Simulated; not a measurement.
Single-point calculation, with input and output: TiO2

The run: single-point calculation of TiO2 (3 atoms in the cell). Method and program: DFT, PBE, dispersion d3bj, plane waves, PAW, no spin polarisation.

The structure was made by a generator, so it may or may not be a known phase.

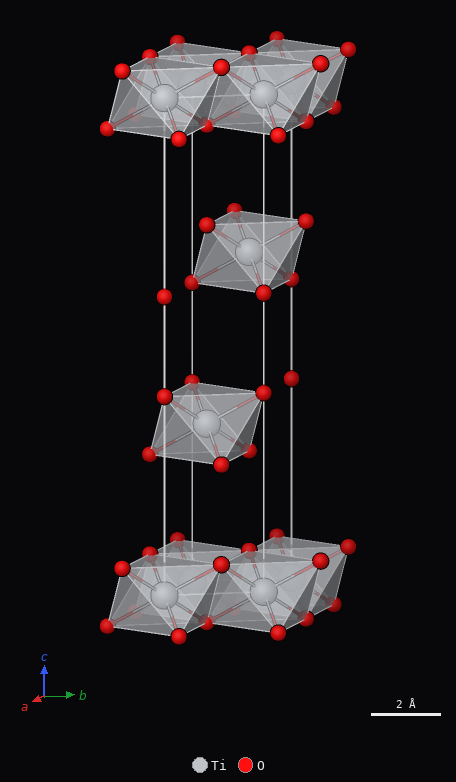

Fig. 1: The input geometry (polyhedral view of the cell 3 times as large as that of the calculation, set on its symmetry axes, seen slightly off an axis; polyhedra are completed across the faces of the cell).

### The input
```yaml
crystal:
  lattice:
    - [1.4863525209, 0.8581460281, 4.8613140613]
    - [-1.4863525209, 0.8581460281, 4.8613140613]
    - [0.0, -1.7162920561, 4.8613140613]
  atoms:
    - { symbol: Ti, position: [0.0, 0.0, 0.0] }
    - { symbol: O, position: [0.6003329636, 0.6003329636, 0.6003329636] }
    - { symbol: O, position: [0.3996670364, 0.3996670364, 0.3996670364] }
basis:
  ecutwfc: 420
kpoints:
  mp_grid: { grid: [12, 12, 12], shift: [0.5, 0.5, 0.5] }
hamiltonian:
  xc: pbe
  dispersion: d3bj
scf:
  occupations: { method: gaussian, width: 0.02 }
output:
  forces: true
  eigenvalues: true
  stress: true
```

Machine: 1 thread of Arm Neoverse V2, 24 GiB of memory available, shared host.

Launch command:
```bash
dft run input.yaml --threads 1 --pin off --max-ram 2560MiB --backend cpu --events-out ev --progress --plain --runs-dir out
```

### Output
```
basis.fft_grid_basis auto: the FFT boxes are laid along the combinations [[1, 0, -1], [0, 1, -1], [0, 0, 1]] of the cell's own vectors, 2.973, 2.973 and 5.155 Å long. The dense box has 20×20×36 points. Along the cell's own vectors, as sized, it would have 36×36×36, 3.24 times as many. Of the 12 symmetry operations that the crystal satisfies within crystal.symmetry.tolerance (time reversal apart; of a slab, those that keep its plane) the dense box along the cell's own vectors carries 12, and the one as laid loses 8 of those. basis.fft_grid_basis: typed keeps the cell's own vectors: state it where this run's energies or levels are differenced outside the engine with another run's, or held beside a run that keeps those vectors.
Engine: dft, aarch64-unknown-linux-gnu
Pseudopotentials: kind: paw
Pseudopotential: Ti, paw, valence charge 12, recommended cutoff 420 eV (normal), Ti.paw
Pseudopotential: O, paw, valence charge 6, recommended cutoff 420 eV (normal), O.paw
Functional definition: PBE
  parameter kappa = 0.804
  parameter beta = 0.06672455060314922
  exchange = pbe_x(kappa = kappa, mu = beta*pi^2/3)
  correlation = pbe_c(beta = beta)
Crystal: 3 atoms, lattice volume = 37.204 Å³
Basis set: ecut = 420 eV, 707 PW (Γ), FFT grids on a1−a3, a2−a3, a3, exchange–correlation on 40×40×72 points (8 copies of the dense FFT grid, shifted against one another)
Bands: 16, of which v1, the nominal top of the filled ones, is band 12 counted from 1 (11 counted from 0)
Symmetry: 12 space group operations
Space group: R-3m (ITA 166), of the structure as read, at distance tolerance 3.3e-5 Å
k-points: 182 of 1728
Non-local potential: Ti, projectors of the file, l = 0: 3, l = 1: 2, l = 2: 3, l = 3: 1
Non-local potential: O, projectors of the file, l = 0: 2, l = 1: 2, l = 2: 1
PAW form: soft (Blöchl's): semilocal exchange-correlation on the pseudo side does not see the compensation charge
PAW one-centre angular grid: Ti, 590 points (default); XC on 64 Gauss nodes
PAW one-centre angular grid: O, 110 points (default); XC on 64 Gauss nodes
Initial density: superposition of atomic densities (neutral atoms: chi_scale 0, normalization atom), corrected by the library's trained network
Initial wavefunctions: pseudopotential atomic-orbital guess
Functional: x = pbe(κ = 0.804, μ = 0.2195149727645171), c = pbe(β = 0.06672455060314922)
SCF iter   1: F=—  HF=-3638.881060 eV  |F-HF|=—  |Δ(HF+E_count)|=         —  Δρ=4.16e-3  dr2=1.67e-3  ethr=1.77e-3  ⟨swp⟩=5.7  Hψ=15212  notcnv=0
preconditioner: auto → none  [insulator: Δε(μ)=2.476 eV  Ē_g=10.049 eV  σ=0.020 eV  W_gap=1.00  n_scr=8 (ndim 8)  ℏωp=24.4 eV  f_vac=0.181  D(μ)=0.00/eV (n_scr^D=0)  ε∞_Penn≈6.9]
SCF iter   2: F=—  HF=-3638.881629 eV  |F-HF|=—  |Δ(HF+E_count)|=   5.69e-4  Δρ=2.28e-3  dr2=1.00e-3  ethr=6.96e-6  ⟨swp⟩=2.5  Hψ=6049  notcnv=0
SCF iter   3: F=—  HF=-3638.882090 eV  |F-HF|=—  |Δ(HF+E_count)|=   4.61e-4  Δρ=2.47e-3  dr2=2.34e-3  ethr=4.17e-6  ⟨swp⟩=2.4  Hψ=5526  notcnv=0
SCF iter   4: F=—  HF=-3638.881764 eV  |F-HF|=—  |Δ(HF+E_count)|=   3.26e-4  Δρ=1.67e-4  dr2=3.61e-6  ethr=4.17e-6  ⟨swp⟩=2.0  Hψ=4738  notcnv=0
SCF iter   5: F=—  HF=-3638.881704 eV  |F-HF|=—  |Δ(HF+E_count)|=   5.95e-5  Δρ=4.12e-5  dr2=5.80e-7  ethr=1.50e-8  ⟨swp⟩=2.1  Hψ=5076  notcnv=0
SCF iter   6: F=-3638.881705 eV  HF=-3638.881705 eV  |F-HF|=6.44e-9  |Δ(HF+E_count)|=   2.45e-7  Δρ=1.25e-5  dr2=4.65e-8  ethr=4.17e-10  ⟨swp⟩=6.2  Hψ=13542  notcnv=0
SCF 1 converged in 6 iterations: F = -3638.881705 eV  dr2 = 4.65e-8
  greatest PAW one-centre occupation: 0.999 electrons in one spin orbital (limit 2), on the Ti atom at site 0 (counted from 0), in its partial waves of l = 0
SCF converged after 6 iterations
Free energy (F): -3638.881705 eV
Harris-Foulkes:  -3638.881705 eV  (|F-HF|=6.44e-9)
Internal energy: -3638.881705 eV  (E = F + TS)
E sigma→0 (E₀):  -3638.881705 eV
Fermi energy:    7.288659 eV
--- Per-component energies (eV) ---
  E_band       = -260.737702
  E_kinetic    = 623.210301
  E_local      = -2208.009635  (includes V_loc(G=0)·N_el)
  E_nonlocal   = 98.426916
  E_hartree    = 887.740217
  E_xc         = -246.389325
  E_vxc        = -312.011436  (∫ρ·V_xc dr)
  E_paw        = -1360.867648  (= ΣΔE_a)
  E_vpaw       = -237.833374  (= ΣTr[D̂ρ^β])
  E_aug_tail   = 0.005143  (compensation charges beyond the density's cutoff)
  E_ewald      = -1432.397272
  E_disp       = -0.600401  (pairwise vdW)
  E_smearing   = -0.000000  (= −TS)
  E_closure    = -0.000000  (closes the sum)
  Σ components = -3638.881705   (vs F -3638.881705, Δ=0.00e0)
--- Forces (eV/Å), atoms counted from 1 ---
  atom   1  Ti    -0.00000000     0.00000000     0.00000000
  atom   2  O      0.00000000     0.00000000     0.00017250
  atom   3  O      0.00000000    -0.00000000    -0.00017250
  max |Σ_I F_I| component: 4.93e-31 eV/Å
--- Stress (GPa, compression-positive) ---
       -0.022511       0.000000       0.000000
        0.000000      -0.022511       0.000000
        0.000000       0.000000       0.028356
  P = ⅓ Tr σ = -0.0056 GPa (-0.056 kbar)
--- Band table (eV; the first three rows and the last of 182) ---
  k-point 0: bands = ["-50.4868", "-26.7643", "-26.4745", "-26.4745", "-11.7400", "-9.8303", "1.7071", "2.1383", "2.1383", "5.5510", "5.5510", "5.6803", "8.5153", "8.5153", "10.1700", "12.7631"]
  k-point 1: bands = ["-50.4817", "-26.7552", "-26.5177", "-26.4825", "-11.6435", "-9.8848", "1.8272", "2.1191", "2.2097", "5.1711", "5.3982", "5.7570", "8.6236", "8.6860", "10.1478", "12.5889"]
  k-point 2: bands = ["-50.4677", "-26.7310", "-26.6333", "-26.5044", "-11.3840", "-10.0236", "2.0819", "2.1549", "2.4021", "4.3335", "5.0644", "5.9192", "8.8034", "9.0543", "10.0633", "12.2428"]
  k-point 181: bands = ["-50.4816", "-26.7562", "-26.5177", "-26.4826", "-11.5503", "-10.0198", "2.0242", "2.1838", "2.5370", "4.7477", "5.2881", "5.4573", "8.6106", "8.6892", "10.3027", "12.4341"]
```

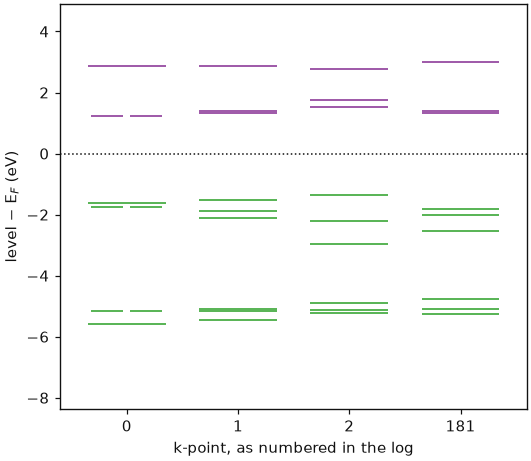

Fig. 2: Kohn–Sham levels near the Fermi level (dotted) at the few k-points that the log prints; levels within 0.02 eV of each other stand side by side. Among these points the highest filled and lowest empty levels are 2.60 eV apart; the gap on the full mesh, 2.45 eV, has an edge at a point that isn't printed.

### Results in brief

| quantity | value |
| --- | --- |
| outcome | converged |
| space group (tolerance 0.01 Å) | R-3m (166) |
| electrons treated | 24 |
| free energy | −3638.8817 eV |
| Fermi energy | 7.289 eV |
| gap on the k-point mesh | 2.45 eV |
| pressure | −0.01 GPa |
| largest force (length of the vector) | under 0.001 eV/Å |
| wall time | 4.5 s |
| peak memory | 0.36 GiB |

### Remarks

Settings chosen away from the usual ones: kpoints.mp_grid.shift set to [0.5, 0.5, 0.5].
